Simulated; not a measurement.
# GeS (Pnma): a many-body input that goes wrong, and its mend

Aim: the G0W0 gap of GeS (Pnma). The first input has a fault.

Method: G0W0 on PBE, plane waves, PAW.

### 1. Starting point

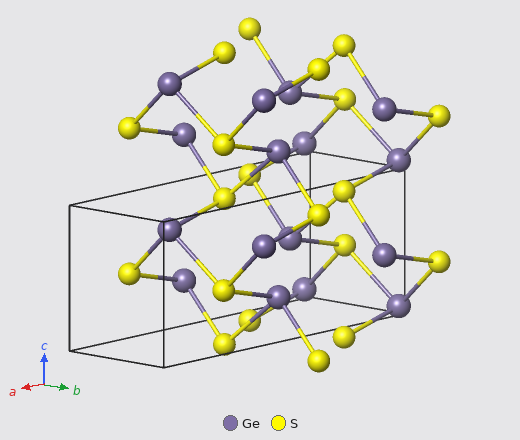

The cell as given, from a free direction (germanium purple, sulfur yellow). 1×2×2 cells are drawn. Some periodic images of atoms are drawn too.

The cell and positions come from the Crystallography Open Database and are kept as given unless a step says otherwise. The default PAW set here is soft_2. Its files were made with PBE.

### 2. First try

Input file input.yaml:

```yaml
crystal:
  lattice:
    - [10.481, 0.0, 0.0]
    - [0.0, 3.646, 0.0]
    - [0.0, 0.0, 4.299]
  atoms:
    - { symbol: Ge, position: [0.1221, 0.25, 0.1277] }
    - { symbol: Ge, position: [0.3779, 0.75, 0.6277] }
    - { symbol: Ge, position: [0.6221, 0.25, 0.3723] }
    - { symbol: Ge, position: [0.8779, 0.75, 0.8723] }
    - { symbol: S, position: [0.8495, 0.25, 0.5023] }
    - { symbol: S, position: [0.6505, 0.75, 0.0023] }
    - { symbol: S, position: [0.3495, 0.25, 0.9977] }
    - { symbol: S, position: [0.1505, 0.75, 0.4977] }
kpoints:
  mp_grid: { grid: [2, 4, 4] }
hamiltonian:
  xc: pbe
scf:
  occupations: { method: fixed }
gw:
  n_empty_bands: 266
  ecut_chi: 10
  qp_bands: [v2, c2]
  qp_kpoints: band_edges
  screening: { model: contour_deformation }
```

Started as:

```sh
> dft run input.yaml --threads 3 --pin off --max-ram 92160MiB --backend cuda --events-out ev --progress --plain --runs-dir out --devices 1 --max-vram 13GiB
```

Numbers of over 12 decimals in the logs are rounded to 6 here.

The program printed:

```text
GPUs: using 1 of 1 available (devices: 1).
Engine: dft, x86_64-unknown-linux-gnu
Pseudopotentials: kind: paw
Pseudopotential: Ge, paw, valence charge 14, recommended cutoff 420 eV (normal), Ge.paw
Pseudopotential: S, paw, valence charge 6, recommended cutoff 420 eV (normal), S.paw
Functional definition: PBE
  parameter kappa = 0.804
  parameter beta = 0.066725
  exchange = pbe_x(kappa = kappa, mu = beta*pi^2/3)
  correlation = pbe_c(beta = beta)
device memory: the entry about to start is reckoned to put 2.4 GiB on a device that reports 43.3 GiB free (of which the cap on the GPU budget leaves the run 13.0 GiB)
GPU FFT provider: cuFFT
GPU libraries: cuBLAS 13.8.2, cuFFT 12.4.0, cuSOLVER 12.3.4
Crystal: 8 atoms, lattice volume = 164.281 Å³
Basis set: ecut = 420 eV, 3225 PW (Γ)
Bands: 48, of which v1, the nominal top of the filled ones, is band 40 counted from 1 (39 counted from 0)
Symmetry: 8 space group operations
Space group: Pnma (ITA 62), of the structure as read, at distance tolerance 5.5e-5 Å
k-points: 18 of 32
Non-local potential: Ge, projectors of the file, l = 0: 2, l = 1: 2, l = 2: 3, l = 3: 1
Non-local potential: S, projectors of the file, l = 0: 2, l = 1: 2, l = 2: 2
PAW form: soft (Blöchl's): semilocal exchange-correlation on the pseudo side does not see the compensation charge
PAW one-centre angular grid: Ge, 590 points (default); XC on 64 Gauss nodes
PAW one-centre angular grid: S, 110 points (default); XC on 64 Gauss nodes
Initial density: superposition of atomic densities (neutral atoms: chi_scale 0, normalization atom), corrected by the library's trained network
Initial wavefunctions: pseudopotential atomic-orbital guess
GPU buffer pool allocated for 54000 grid points (all kernels)
GPU transforms: local potential and band sums: pruned to the plane-wave sphere, on 72×25×30
Functional: x = pbe(κ = 0.804, μ = 0.219515), c = pbe(β = 0.066725)
SCF iter   1: F=—  HF=-20790.263277 eV  |F-HF|=—  |Δ(HF+E_count)|=         —  Δρ=1.66e-3  dr2=7.45e-3  ethr=1.77e-3  ⟨swp⟩=4.9  Hψ=2842  notcnv=0  defer=91
preconditioner: auto → Resta (q_TF=auto, 2.420 Å⁻¹)  ε∞=3.0  [insulator: Δε(μ)=1.106 eV  Ē_g=18.227 eV  n_scr=44 (ndim 8)  ℏωp=25.9 eV  f_vac=0.000  ε∞_Penn≈3.0]
SCF iter   2: F=—  HF=-20790.260384 eV  |F-HF|=—  |Δ(HF+E_count)|=   2.89e-3  Δρ=7.18e-4  dr2=7.38e-4  ethr=9.31e-6  ⟨swp⟩=2.3  Hψ=1306  notcnv=0  defer=103
SCF iter   3: F=—  HF=-20790.260783 eV  |F-HF|=—  |Δ(HF+E_count)|=   3.99e-4  Δρ=2.79e-4  dr2=8.75e-5  ethr=9.22e-7  ⟨swp⟩=2.0  Hψ=1138  notcnv=0  defer=102
SCF iter   4: F=—  HF=-20790.260886 eV  |F-HF|=—  |Δ(HF+E_count)|=   1.03e-4  Δρ=7.21e-5  dr2=6.84e-6  ethr=1.09e-7  ⟨swp⟩=2.0  Hψ=1528  notcnv=0  defer=63
SCF iter   5: F=—  HF=-20790.260887 eV  |F-HF|=—  |Δ(HF+E_count)|=   1.17e-6  Δρ=2.15e-5  dr2=6.51e-7  ethr=8.55e-9  ⟨swp⟩=2.0  Hψ=1528  notcnv=0  defer=65
SCF iter   6: F=-20790.260888 eV  HF=-20790.260888 eV  |F-HF|=8.83e-8  |Δ(HF+E_count)|=   5.79e-7  Δρ=7.03e-6  dr2=5.69e-8  ethr=1.25e-10  ⟨swp⟩=8.8  Hψ=2925  notcnv=0
SCF 1 converged in 6 iterations: F = -20790.260888 eV  dr2 = 5.69e-8
[...]
device memory: the entry about to start is reckoned to put 2.9 GiB (of the 3.0 GiB reckoned in all, the device holds 0.1 GiB already) on a device that reports 45.0 GiB free (of which the cap on the GPU budget leaves the run 12.9 GiB)
NSCF: frozen V_eff on 18 k-points
[...]
device memory: the entry about to start is reckoned to put 4.5 GiB on a device that reports 44.4 GiB free (of which the cap on the GPU budget leaves the run 13.0 GiB)
NSCF: frozen V_eff on 18 k-points
G₀W₀ screening: q 1/18
[... further progress lines ...]
SCF converged after 6 iterations
Free energy (F): -20790.260888 eV
Harris-Foulkes:  -20790.260888 eV  (|F-HF|=8.83e-8)
Internal energy: -20790.260888 eV  (E = F + TS)
E sigma→0 (E₀):  -20790.260888 eV
Fermi energy:    7.566036 eV
--- Per-component energies (eV) ---
  E_band       = -599.351483
  E_kinetic    = 865.504823
  E_local      = -10258.136378  (includes V_loc(G=0)·N_el)
  E_nonlocal   = 1772.341975
  E_hartree    = 4431.875604
  E_xc         = -689.954077
  E_vxc        = -606.282673  (∫ρ·V_xc dr)
  E_paw        = -10461.817642  (= ΣΔE_a)
  E_vpaw       = -1236.530469  (= ΣTr[D̂ρ^β])
  E_aug_tail   = 0.001344  (compensation charges beyond the density's cutoff)
  E_ewald      = -6450.076537
  E_smearing   = -0.000000  (= −TS)
  E_closure    = 0.000000  (closes the sum)
  Σ components = -20790.260888   (vs F -20790.260888, Δ=0.00e0)
--- Band table (eV; the first three rows and the last of 18) ---
  k-point 0: bands = [... 36 lower, 5.9035, 6.7165, 6.7253, 7.5660, 8.6927, 10.1448, 10.3521, 10.6213, ... 4 higher]
  k-point 1: bands = [... 36 lower, 5.9501, 6.5244, 7.3105, 7.4823, 9.0925, 9.4677, 10.0258, 10.3660, ... 4 higher]
  k-point 2: bands = [... 36 lower, 6.6146, 6.6146, 7.3829, 7.3829, 9.3024, 9.3024, 10.1717, 10.1717, ... 4 higher]
  k-point 17: bands = [... 36 lower, 6.1299, 6.1299, 6.1299, 6.1299, 10.4090, 10.4090, 10.4090, 10.4090, ... 4 higher]
--- G₀W₀: contour deformation, 7 samples at zero and on the imaginary axis and 1 off it, 32 q-points, 266 empty bands' worth ---
  eigenvalues of the whole cell's RPA ε∞ on this k-mesh (on a slab, of 1 + 4πα/V) = 12.6763, 13.2172, 17.4298; static W/v taken at q = 0 is 0.071419
  bands read: the sum over 306 bands ends inside a degenerate multiplet in 3 slots, whose members it reads at an even weight; the widest, k=15: bands 305 to 308 (counted from 1) at 2/4 each
  gw.qp_kpoints: band_edges: 10 of 18 stored k-points solved, in 1 pass; an edge of the gap read off the rows below is read off those points alone
    valence top: of the k-points left out ik 10 came nearest to being solved in a further pass, in band 39 (counted from 1, as in the quasiparticle table): it holds the edge there only if its correction is more favourable than any solved in that band by at least 0.524 eV; those differ by 0.312 eV
    conduction bottom: of the k-points left out ik 7 came nearest to being solved in a further pass, in band 42 (counted from 1, as in the quasiparticle table): it holds the edge there only if its correction is more favourable than any solved in that band by at least 0.497 eV; those differ by 0.216 eV
    ik  band        ε_KS         Σx   Σc(E_QP)       V_xc       Z   E_QP_lin       E_QP  E_QP is
     0    39      6.7253   -16.7438     2.3805   -14.5697  0.7875     6.9310     6.9317  root
     0    40      7.5660   -17.0006     1.9459   -15.4705  0.7979     7.9799     7.9818  root
     0    41      8.6927    -8.5104    -2.9003   -12.1730  0.8071     9.4630     9.4550  root
     0    42     10.1448    -7.7734    -3.4290   -11.9632  0.7969    10.9165    10.9055  root
     1    39      7.3105   -16.8323     1.9041   -15.3388  0.7973     7.7191     7.7211  root
     1    40      7.4823   -17.0280     1.8780   -15.5942  0.7988     7.9243     7.9265  root
     1    41      9.0925    -8.4534    -3.0553   -12.3172  0.8046     9.9109     9.9009  root
     1    42      9.4677    -9.1418    -3.1509   -13.1848  0.8051    10.3732    10.3599  root
     2    39      7.3829   -16.3642     1.5125   -15.3674  0.8014     7.8959     7.8986  root
     2    40      7.3829   -16.3642     1.5125   -15.3674  0.8014     7.8959     7.8986  root
     2    41      9.3024    -9.5743    -2.9178   -13.3753  0.8050    10.1978    10.1855  root
     2    42      9.3024    -9.5743    -2.9178   -13.3753  0.8050    10.1978    10.1855  root
     3    39      6.9774   -16.2723     2.0605   -14.5368  0.7934     7.3011     7.3024  root
     3    40      7.2252   -16.7428     1.9245   -15.2478  0.7989     7.6526     7.6547  root
[...]
12    42      9.4328    -8.9026    -3.0791   -12.7979  0.8023    10.2598    10.2490  root
    15    39      6.0847   -15.8776     2.1936   -13.9329  0.7869     6.3325     6.3335  root
    15    40      6.0847   -15.8776     2.1936   -13.9329  0.7869     6.3325     6.3335  root
    15    41      9.4021    -9.1269    -3.0766   -13.0221  0.8036    10.2315    10.2206  root
    15    42      9.4021    -9.1269    -3.0766   -13.0221  0.8036    10.2315    10.2206  root
```

Elapsed: 26 s, on 1 × NVIDIA H100 80GB HBM3 (shared by 6 runs) with 3 threads of AMD EPYC 7R13 (Zen 3), shared host; peak memory 1.5 GiB; 34 s of CPU time.

**Diagnosis.**

The run ended normally, though the input holds a fault or crude settings.

The fault: screening cutoff of 10 eV. Nearly all local fields and short-range correlation are left out.

It printed a gap of 1.47 eV, which is an artefact of the settings.

### 3. A better input

Now the one-shot GW correction: screening in the RPA, then the self-energy of the levels asked for.

Changes to input.yaml since step 2:

```diff
@@ -21,4 +21,4 @@
 gw:
-  n_empty_bands: 266
-  ecut_chi: 10
+  n_empty_bands: 490
+  ecut_chi: 120
   qp_bands: [v2, c2]
```

The program printed:

```text
GPUs: using 1 of 1 available (devices: 1).
[...]
GPU FFT provider: cuFFT
GPU libraries: cuBLAS 13.8.2, cuFFT 12.4.0, cuSOLVER 12.3.4
Crystal: 8 atoms, lattice volume = 164.281 Å³
Basis set: ecut = 420 eV, 3225 PW (Γ)
Bands: 48, of which v1, the nominal top of the filled ones, is band 40 counted from 1 (39 counted from 0)
Symmetry: 8 space group operations
[...]
k-points: 18 of 32
[...]
GPU buffer pool allocated for 54000 grid points (all kernels)
[...]
SCF iter   1: F=—  HF=-20790.263277 eV  |F-HF|=—  |Δ(HF+E_count)|=         —  Δρ=1.66e-3  dr2=7.45e-3  ethr=1.77e-3  ⟨swp⟩=4.9  Hψ=2842  notcnv=0  defer=91
[...]
SCF iter   6: F=-20790.260888 eV  HF=-20790.260888 eV  |F-HF|=8.83e-8  |Δ(HF+E_count)|=   5.79e-7  Δρ=7.03e-6  dr2=5.69e-8  ethr=1.25e-10  ⟨swp⟩=8.8  Hψ=2925  notcnv=0
SCF 1 converged in 6 iterations: F = -20790.260888 eV  dr2 = 5.69e-8
[...]
0    39      6.7253   -16.7438     1.7411   -14.5697  0.7386     6.2885     6.2923  root
     0    40      7.5660   -17.0006     1.1886   -15.4705  0.7481     7.2229     7.2246  root
     0    41      8.6927    -8.5104    -3.6021   -12.1730  0.7743     8.7533     8.7532  root
     0    42     10.1448    -7.7734    -4.1203   -11.9632  0.7654    10.2144    10.2143  root
     1    39      7.3105   -16.8323     1.1547   -15.3388  0.7485     6.9700     6.9717  root
     1    40      7.4823   -17.0280     1.0977   -15.5942  0.7490     7.1446     7.1462  root
     1    41      9.0925    -8.4534    -3.7648   -12.3172  0.7716     9.1916     9.1914  root
     1    42      9.4677    -9.1418    -3.9197   -13.1848  0.7719     9.5912     9.5909  root
[...]
15    39      6.0847   -15.8776     1.4853   -13.9329  0.7421     5.6209     5.6253  root
    15    40      6.0847   -15.8776     1.4853   -13.9329  0.7421     5.6209     5.6253  root
    15    41      9.4021    -9.1269    -3.7927   -13.0221  0.7683     9.5047     9.5045  root
    15    42      9.4021    -9.1269    -3.7927   -13.0221  0.7683     9.5047     9.5045  root
[key lines of the parts left out:]
SCF converged after 6 iterations
Free energy (F): -20790.260888 eV
Fermi energy:    7.566036 eV
```

Run time: 45 s. Hardware: 1 × NVIDIA H100 80GB HBM3 (shared by 6 runs) with 3 threads; peak memory 2.3 GiB.

Numbers from this step:

* bands summed: 530
* RPA ε∞ on this mesh (eigenvalues): 11.06, 11.59, 16.03
* plane waves in the screening matrix: 487
* q-points in the mesh: 32
* G0W0 gap on the mesh: 1.529 eV
* k of the valence top: 0, 0, 0
* k of the conduction bottom: 0, 0, 0
* starting gap on the mesh: 1.127 eV
* Z at the valence top: 0.7481
* Z at the conduction bottom: 0.7743
* least direct G0W0 gap on the computed points: 1.529 eV

The gap on the mesh goes from 1.13 eV to 1.53 eV, a correction of +0.40 eV. Between the two edge states, bare exchange in place of the xc potential would open the gap by 5.19 eV, and correlation takes back 4.79 eV.

### 4. Outcome

| Quantity | Value |
| --- | --- |
| first try | converged after 26 s |
| better run | G0W0 gap on the mesh 1.53 eV (2×4×4 mesh, 490 empty bands, screening to 120 eV) |

In words: The second run differs in: empty bands and screening cutoff (eV). Bands and cutoff are finite, so the gap is not at the basis limit. The miss can reach some tenths of an eV and take either sign; the mesh is an error of its own. The 2×4×4 mesh is coarse for this cell (its supercell is 15 Å along the shortest edge). The RPA ε∞ on it, from the PBE start, is 11.06, 11.59 and 16.03; such meshes misread the long-range screening, most where the gap is narrow. The many-body steps are scalar-relativistic: spin-orbit coupling is not in them.

[Paths, hosts, dates, memory and timing lines, banners, echoed tables and standing remarks are left out of the program output.]

[Logs are printed without paths, hosts, clocks, repeated set-up lines and the standing remarks that a program may print on its own settings, such as how far it seeks lower states.]

[Runs of the session that timed out or met a known fault of the program may be left out.]

[Cells called generated may have been cut or substituted from an entry of the Crystallography Open Database or the Materials Project.]

[Hosts, paths, dates, database ids (printed as entryN), source tags and the programs' standing remarks are cut or masked in the printed files.]
